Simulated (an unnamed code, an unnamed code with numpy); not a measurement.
# Carriers in TiO2, part 3 of 3

Aim: where do the bands of TiO2 have their extrema, how heavy are electrons and holes, and what Seebeck coefficient follows?

unnamed code; DFT PBEsol, scalar-relativistic, plane waves, PAW; PAW set soft_1.

So far, gap on the ground-state mesh (eV): step 2 (a first look on a coarse mesh) 2.26; step 3 (relaxing the structure) 2.25; step 4 (tight relaxation) 2.25; step 8 (curvature at the band edges) 2.25.

## Step 9: Boltzmann transport at constant relaxation time

The bands are interpolated by star functions and summed on a fine mesh. With rigid bands and one relaxation time τ, the Seebeck coefficient is free of τ and the conductivities scale with it.

This step: DFT PBEsol, scalar-relativistic, plane waves, PAW; PAW set soft_1 (unnamed code with numpy post-processing).

Numbers from this step:

| Property | Result |
| --- | --- |
| hole density-of-states mass at 300 K | 4.1 m_e, all valleys |
| electron density-of-states mass at 300 K | 3.24 m_e, all valleys; rough where light |
| gap used | 2.250 eV |

Rigid bands, constant relaxation time; rows that the mesh does not resolve are left out. Transport, by row, the first 40 of 48 rows:

| T (K) | doping (cm^-3, + holes) | mu - E_VBM (eV) | S x (uV/K) | S y (uV/K) | S z (uV/K) | sigma/tau x (1/(Ω m s)) | sigma/tau y (1/(Ω m s)) | sigma/tau z (1/(Ω m s)) | kappa_e/tau x (W/(m K s)) | kappa_e/tau y (W/(m K s)) | kappa_e/tau z (W/(m K s)) | S² sigma/tau x (W/(m K² s)) | S² sigma/tau y (W/(m K² s)) | S² sigma/tau z (W/(m K² s)) | R_H, B along z (cm³/C) | Lorenz number (1e-8 V²/K²) | conductivity mass (m_e) | minority/majority carriers | mean S with tau ~ 1/DOS (uV/K) |
| --- | --- | --- | --- | --- | --- | --- | --- | --- | --- | --- | --- | --- | --- | --- | --- | --- | --- | --- | --- |
| 300 | -1.00e21 | 2.329 | -137.3 | -128.4 | -203.6 | 1.33e19 | 1.02e19 | 2.64e18 | 7.43e13 | 6.83e13 | 2.20e13 | 2.50e11 | 1.69e11 | 1.10e11 | -0.00602 | 2.1 | 3.23 | 1.60e-40 | -62.6 |
| 300 | -3.00e20 | 2.28 | -217.5 | -189.7 | -250.2 | 4.31e18 | 3.74e18 | 7.78e17 | 2.56e13 | 2.46e13 | 8.24e12 | 2.04e11 | 1.34e11 | 4.87e10 | -0.021 | 2.21 | 2.87 | 3.40e-39 | -103.8 |
| 300 | -1.00e20 | 2.245 | -299.6 | -265.2 | -309.9 | 1.48e18 | 1.37e18 | 2.79e17 | 9.06e12 | 8.75e12 | 2.97e12 | 1.33e11 | 9.62e10 | 2.68e10 | -0.0633 | 2.22 | 2.7 | 4.10e-38 | -179.7 |
| 300 | -3.00e19 | 2.211 | -397.8 | -361 | -398.9 | 4.47e17 | 4.27e17 | 8.73e16 | 2.77e12 | 2.68e12 | 9.08e11 | 7.08e10 | 5.57e10 | 1.39e10 | -0.211 | 2.2 | 2.64 | 5.00e-37 | -276.7 |
| 300 | -1.00e19 | 2.181 | -490.7 | -453.3 | -489.2 | 1.50e17 | 1.44e17 | 2.95e16 | 9.29e11 | 8.98e11 | 3.04e11 | 3.60e10 | 2.96e10 | 7.06e9 | -0.633 | 2.2 | 2.62 | 4.70e-36 | -369.4 |
| 300 | -3.00e18 | 2.15 | -593.8 | -556.2 | -591.3 | 4.49e16 | 4.34e16 | 8.89e15 | 2.79e11 | 2.70e11 | 9.13e10 | 1.58e10 | 1.34e10 | 3.11e9 | -2.11 | 2.2 | 2.61 | 5.30e-35 | -472.5 |
| 300 | -1.00e18 | 2.122 | -688.3 | -650.7 | -685.6 | 1.50e16 | 1.45e16 | 2.97e15 | 9.32e10 | 9.00e10 | 3.04e10 | 7.09e9 | 6.13e9 | 1.39e9 | -6.33 | 2.2 | 2.61 | 4.80e-34 | -567 |
| 300 | -1.00e17 | 2.062 | -886.7 | -849 | -883.8 | 1.50e15 | 1.45e15 | 2.97e14 | 9.32e9 | 9.01e9 | 3.05e9 | 1.18e9 | 1.04e9 | 2.32e8 | -63.3 | 2.2 | 2.61 | 4.80e-32 | -765.3 |
| 300 | 1.00e17 | 0.1975 | 892.3 | 912 | 893.7 | 1.26e15 | 1.73e15 | 1.40e15 | 6.27e9 | 8.96e9 | 7.46e9 | 1.00e9 | 1.44e9 | 1.12e9 | 49 | 1.72 | 1.92 | 4.80e-32 | 851.2 |
| 300 | 1.00e18 | 0.138 | 693.9 | 713.6 | 695.3 | 1.26e16 | 1.73e16 | 1.40e16 | 6.27e10 | 8.96e10 | 7.46e10 | 6.08e9 | 8.81e9 | 6.79e9 | 4.9 | 1.72 | 1.92 | 4.80e-34 | 652.8 |
| 300 | 3.00e18 | 0.1095 | 599.3 | 619 | 600.8 | 3.78e16 | 5.19e16 | 4.21e16 | 1.88e11 | 2.69e11 | 2.24e11 | 1.36e10 | 1.99e10 | 1.52e10 | 1.63 | 1.72 | 1.92 | 5.30e-35 | 558.4 |
| 300 | 1.00e19 | 0.0782 | 495.6 | 515.3 | 497.3 | 1.26e17 | 1.73e17 | 1.40e17 | 6.28e11 | 8.97e11 | 7.45e11 | 3.10e10 | 4.60e10 | 3.47e10 | 0.49 | 1.72 | 1.92 | 4.70e-36 | 455.5 |
| 300 | 3.00e19 | 0.0491 | 401.3 | 420.9 | 403.4 | 3.78e17 | 5.21e17 | 4.20e17 | 1.89e12 | 2.70e12 | 2.23e12 | 6.09e10 | 9.23e10 | 6.84e10 | 0.163 | 1.72 | 1.92 | 5.10e-37 | 363 |
| 300 | 1.00e20 | 0.0158 | 298.8 | 318.1 | 302.2 | 1.26e18 | 1.75e18 | 1.39e18 | 6.38e12 | 9.06e12 | 7.43e12 | 1.12e11 | 1.77e11 | 1.27e11 | 0.0487 | 1.73 | 1.92 | 4.20e-38 | 266.2 |
| 300 | 3.00e20 | -0.0187 | 208.1 | 225.6 | 213.3 | 3.71e18 | 5.37e18 | 4.12e18 | 1.97e13 | 2.79e13 | 2.24e13 | 1.61e11 | 2.73e11 | 1.88e11 | 0.016 | 1.76 | 1.92 | 3.70e-39 | 186.5 |
| 300 | 1.00e21 | -0.071 | 119.5 | 127.8 | 123.7 | 1.17e19 | 1.86e19 | 1.34e19 | 7.00e13 | 1.01e14 | 7.76e13 | 1.67e11 | 3.04e11 | 2.05e11 | 0.00456 | 1.9 | 1.93 | 1.50e-40 | 113.3 |
| 600 | -1.00e21 | 2.29 | -199 | -204.8 | -273 | 1.13e19 | 8.98e18 | 3.67e18 | 9.17e13 | 9.00e13 | 4.07e13 | 4.47e11 | 3.77e11 | 2.74e11 | -0.00617 | 1.55 | 3.53 | 3.90e-20 | -137.3 |
| 600 | -3.00e20 | 2.216 | -297 | -296.3 | -370.6 | 3.56e18 | 2.89e18 | 1.05e18 | 2.90e13 | 2.95e13 | 1.28e13 | 3.14e11 | 2.54e11 | 1.44e11 | -0.021 | 1.59 | 3.38 | 5.30e-19 | -217 |
| 600 | -1.00e20 | 2.156 | -389.5 | -386.3 | -461.9 | 1.20e18 | 9.90e17 | 3.44e17 | 9.86e12 | 1.02e13 | 4.39e12 | 1.83e11 | 1.48e11 | 7.35e10 | -0.0633 | 1.6 | 3.33 | 5.10e-18 | -303.7 |
| 600 | -3.00e19 | 2.092 | -492.4 | -488.2 | -564.2 | 3.63e17 | 3.00e17 | 1.03e17 | 2.98e12 | 3.09e12 | 1.33e12 | 8.81e10 | 7.16e10 | 3.28e10 | -0.211 | 1.61 | 3.31 | 5.80e-17 | -404.5 |
| 600 | -1.00e19 | 2.035 | -586.8 | -582.4 | -658.5 | 1.21e17 | 1.00e17 | 3.43e16 | 9.96e11 | 1.03e12 | 4.45e11 | 4.18e10 | 3.40e10 | 1.49e10 | -0.635 | 1.61 | 3.3 | 5.30e-16 | -498.4 |
| 600 | -3.00e18 | 1.973 | -690.5 | -685.9 | -762.1 | 3.64e16 | 3.02e16 | 1.03e16 | 2.99e11 | 3.10e11 | 1.34e11 | 1.74e10 | 1.42e10 | 5.97e9 | -2.12 | 1.61 | 3.3 | 5.90e-15 | -601.8 |
| 600 | -1.00e18 | 1.916 | -785.1 | -780.6 | -856.7 | 1.21e16 | 1.00e16 | 3.43e15 | 9.97e10 | 1.03e11 | 4.46e10 | 7.49e9 | 6.12e9 | 2.51e9 | -6.35 | 1.61 | 3.3 | 5.30e-14 | -696.4 |
| 600 | -1.00e17 | 1.797 | -983.5 | -979 | -1055 | 1.21e15 | 1.00e15 | 3.43e14 | 9.97e9 | 1.03e10 | 4.46e9 | 1.17e9 | 9.63e8 | 3.81e8 | -63.5 | 1.61 | 3.3 | 5.30e-12 | -894.8 |
| 600 | 1.00e17 | 0.4546 | 971.3 | 974.7 | 970.4 | 1.20e15 | 1.81e15 | 1.35e15 | 1.17e10 | 1.57e10 | 1.22e10 | 1.13e9 | 1.72e9 | 1.27e9 | 44.9 | 1.52 | 1.94 | 5.30e-12 | 950.7 |
| 600 | 1.00e18 | 0.3355 | 772.9 | 776.3 | 772 | 1.20e16 | 1.81e16 | 1.35e16 | 1.17e11 | 1.57e11 | 1.22e11 | 7.14e9 | 1.09e10 | 8.04e9 | 4.49 | 1.52 | 1.94 | 5.30e-14 | 752.3 |
| 600 | 3.00e18 | 0.2787 | 678.2 | 681.6 | 677.4 | 3.58e16 | 5.44e16 | 4.05e16 | 3.52e11 | 4.73e11 | 3.65e11 | 1.65e10 | 2.53e10 | 1.86e10 | 1.5 | 1.52 | 1.94 | 5.90e-15 | 657.6 |
| 600 | 1.00e19 | 0.2162 | 574.5 | 577.9 | 573.7 | 1.19e17 | 1.81e17 | 1.35e17 | 1.17e12 | 1.58e12 | 1.22e12 | 3.94e10 | 6.05e10 | 4.44e10 | 0.448 | 1.52 | 1.94 | 5.30e-16 | 554 |
| 600 | 3.00e19 | 0.1589 | 480 | 483.2 | 479.1 | 3.58e17 | 5.44e17 | 4.04e17 | 3.53e12 | 4.74e12 | 3.65e12 | 8.25e10 | 1.27e11 | 9.29e10 | 0.149 | 1.52 | 1.94 | 5.80e-17 | 459.7 |
| 600 | 1.00e20 | 0.095 | 376.8 | 379.4 | 375.8 | 1.19e18 | 1.82e18 | 1.35e18 | 1.18e13 | 1.59e13 | 1.22e13 | 1.69e11 | 2.61e11 | 1.90e11 | 0.0447 | 1.53 | 1.94 | 5.10e-18 | 357.3 |
| 600 | 3.00e20 | 0.0331 | 283.6 | 284.8 | 282.1 | 3.56e18 | 5.46e18 | 4.03e18 | 3.59e13 | 4.85e13 | 3.69e13 | 2.86e11 | 4.43e11 | 3.21e11 | 0.0148 | 1.55 | 1.94 | 5.10e-19 | 265.9 |
| 600 | 1.00e21 | -0.0471 | 184.9 | 181.4 | 181.3 | 1.17e19 | 1.83e19 | 1.33e19 | 1.24e14 | 1.71e14 | 1.27e14 | 4.01e11 | 6.02e11 | 4.38e11 | 0.00429 | 1.62 | 1.95 | 3.20e-20 | 169.7 |
| 900 | -1.00e21 | 2.232 | -234.5 | -244.9 | -300.6 | 9.19e18 | 7.58e18 | 3.96e18 | 8.59e13 | 8.33e13 | 4.57e13 | 5.05e11 | 4.55e11 | 3.57e11 | -0.00675 | 1.15 | 4.08 | 3.80e-13 | -186.5 |
| 900 | -3.00e20 | 2.131 | -336.2 | -344.8 | -404 | 2.87e18 | 2.37e18 | 1.16e18 | 2.66e13 | 2.63e13 | 1.39e13 | 3.25e11 | 2.82e11 | 1.90e11 | -0.0225 | 1.16 | 3.96 | 4.70e-12 | -280.4 |
| 900 | -1.00e20 | 2.043 | -430.3 | -438.1 | -498.4 | 9.70e17 | 8.01e17 | 3.85e17 | 8.95e12 | 8.93e12 | 4.66e12 | 1.80e11 | 1.54e11 | 9.56e10 | -0.0676 | 1.16 | 3.92 | 4.30e-11 | -371.9 |
| 900 | -3.00e19 | 1.949 | -533.8 | -541.3 | -602 | 2.92e17 | 2.41e17 | 1.15e17 | 2.70e12 | 2.70e12 | 1.40e12 | 8.32e10 | 7.07e10 | 4.17e10 | -0.225 | 1.16 | 3.91 | 4.90e-10 | -474.4 |
| 900 | -1.00e19 | 1.863 | -628.4 | -635.8 | -696.6 | 9.75e16 | 8.06e16 | 3.84e16 | 8.99e11 | 9.00e11 | 4.68e11 | 3.85e10 | 3.26e10 | 1.86e10 | -0.676 | 1.16 | 3.91 | 4.40e-9 | -568.7 |
| 900 | -3.00e18 | 1.77 | -732.1 | -739.5 | -800.4 | 2.93e16 | 2.42e16 | 1.15e16 | 2.70e11 | 2.70e11 | 1.40e11 | 1.57e10 | 1.32e10 | 7.37e9 | -2.25 | 1.16 | 3.9 | 4.90e-8 | -672.4 |
| 900 | -1.00e18 | 1.685 | -826.7 | -834.2 | -895 | 9.76e15 | 8.06e15 | 3.84e15 | 9.00e10 | 9.01e10 | 4.68e10 | 6.67e9 | 5.61e9 | 3.07e9 | -6.76 | 1.16 | 3.9 | 4.40e-7 | -767 |
| 900 | -1.00e17 | 1.506 | -1025 | -1032 | -1093 | 9.76e14 | 8.06e14 | 3.84e14 | 9.39e9 | 9.60e9 | 5.13e9 | 1.03e9 | 8.59e8 | 4.58e8 | -67.6 | 1.24 | 3.9 | 4.40e-5 | -965.1 |

Mean of the diagonal. The Seebeck coefficient by p-type doping:

| p-type doping (cm^-3) | 300 K (μV/K) | 600 K (μV/K) | 900 K (μV/K) |
| --- | --- | --- | --- |
| 1.0e17 | 899 | 972 | 1008 |
| 1.0e18 | 701 | 774 | 810 |
| 3.0e18 | 606 | 679 | 715 |
| 1.0e19 | 503 | 575 | 611 |
| 3.0e19 | 408 | 481 | 517 |
| 1.0e20 | 306 | 377 | 413 |
| 3.0e20 | 216 | 284 | 318 |
| 1.0e21 | 124 | 182 | 215 |

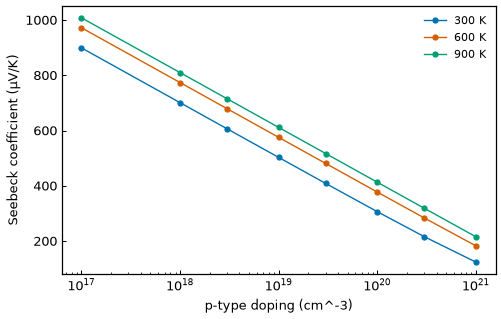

Seebeck coefficient against p-type doping.

The density of states has structure finer than the step of the table below, so its rows give means over 0.25 eV, whole bins alone (the curve runs from -1.5 to 3.74 eV). Peaks (eV: height): -1.240: 14.4, -1.140: 14.3, -0.820: 10.2, 2.720: 11.8, 2.940: 17.3, 3.380: 16.5, 3.620: 15.7.

Density of states against energy, zero at the valence-band maximum; means over each step:

| energy (eV) | density of states (states/eV/cell) |
| --- | --- |
| -1.25 | 12.6 |
| -1.00 | 9.94 |
| -0.75 | 8.29 |
| -0.50 | 5.15 |
| -0.25 | 2.83 |
| 0.00 | 0.953 |
| 0.25 | 0 |
| 0.50 | 0 |
| 0.75 | 0 |
| 1.00 | 0 |
| 1.25 | 0 |
| 1.50 | 0 |
| 1.75 | 0 |
| 2.00 | 0 |
| 2.25 | 0.967 |
| 2.50 | 7.06 |
| 2.75 | 9.74 |
| 3.00 | 11.8 |
| 3.25 | 9.09 |
| 3.50 | 12.6 |

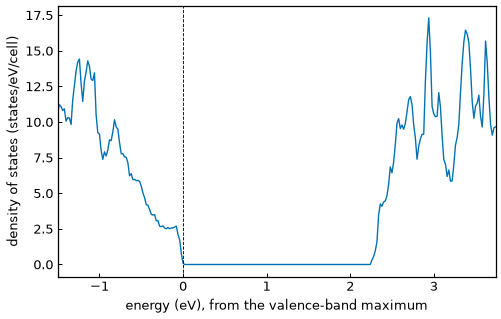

Density of states, plotted against energy.

Settings: bands on 8×6×6 points, 607 star functions (5 a point), sums on 40×40×33; no shift of the gap.

The thermal density-of-states mass of electrons, 3.2 mₑ, differs from 2.3 mₑ from the curvature and the valley count: higher valleys or non-parabolic bands add states within kT.

## Step 10: Results

```
gap                                                      : 2.250 eV, indirect
valence-band maximum                                     : Γ
conduction-band minimum                                  : Y
electron masses (mₑ)                                     : 1.24, 1.52, 6.68
hole masses along [100], from the top branch down (mₑ)   : 0.921, 0.615
hole masses along [001], from the top branch down (mₑ)   : 29.7, 0.776
Seebeck coefficient at 300 K, n-type 1e19 cm⁻³ (x, y, z) : -491, -453, -489 µV/K
Seebeck coefficient at 300 K, p-type 1e19 cm⁻³ (x, y, z) : 496, 515, 497 µV/K
```

TiO2 has an indirect gap of 2.25 eV at this level, from Γ to Y, with conductivity masses of 1.9 mₑ (from the curvature) for electrons and 1.9 mₑ (thermal average) for holes. The thermal electron mass at 300 K is 2.6 mₑ, far from the curvature value, so the band is not a simple parabola over kT or further valleys take part. The conduction valley is strongly anisotropic: its heaviest mass is 5.4 times its lightest. A second conduction valley lies only 0.205 eV higher and fills at high doping or temperature. At 1e20 cm⁻³ and 300 K the power factor over τ is larger for holes, by a factor of 1.6; equal relaxation times are assumed, which favours heavy bands. Between 1e17 and 1e18 cm⁻³ the Seebeck coefficient of holes falls by 198 µV/K, the (k/e) ln 10 = 198 µV/K a decade of a non-degenerate gas. At 300 K and 1e18 cm⁻³ the electrons give a Lorenz number of 2.20e-8 V²/K², against 1.86e-8 for one parabolic band: non-parabolic or further bands raise it, and so does an edge that the interpolation resolves poorly, so the value is rough. Semilocal functionals usually give gaps that are too small, and light masses that are too light along with them. The PAW files were made for PBE, whichever functional acts on the valence electrons.

Wall times in the study that this comes from, which may hold more runs than are used here (unnamed code, PBEsol, TiO2, 12 atoms, cutoff 600 eV), all on 4 threads of Intel Xeon 6975P-C (Granite Rapids), shared host:

| run | k-mesh | dense mesh | runs | wall time |
| --- | --- | --- | --- | --- |
| SCF | 4×4×4 | – | 1 | 3.1 s |
| cell relaxation | 6×6×6 | – | 2 | 31 to 52 s each |
| SCF, dense-mesh levels and bands, from a saved state | 6×6×6 | 8×6×6 | 1 | 16 s |
| SCF and states at listed k-points, from a saved state | 6×6×6 | – | 3 | 8.4 to 19 s each |

Each time is that of one step. Some steps read the files of earlier runs, which need not all be listed here.

[Launcher and loader lines and one remark on files are left out of these logs.]

[Logs are printed without paths, hosts, clocks, repeated set-up lines and the standing remarks that a program may print on its own settings, such as how far it seeks lower states.]

[Hosts, paths, dates, database ids (printed as entryN), source tags and the programs' standing remarks are cut or masked in the printed files.]
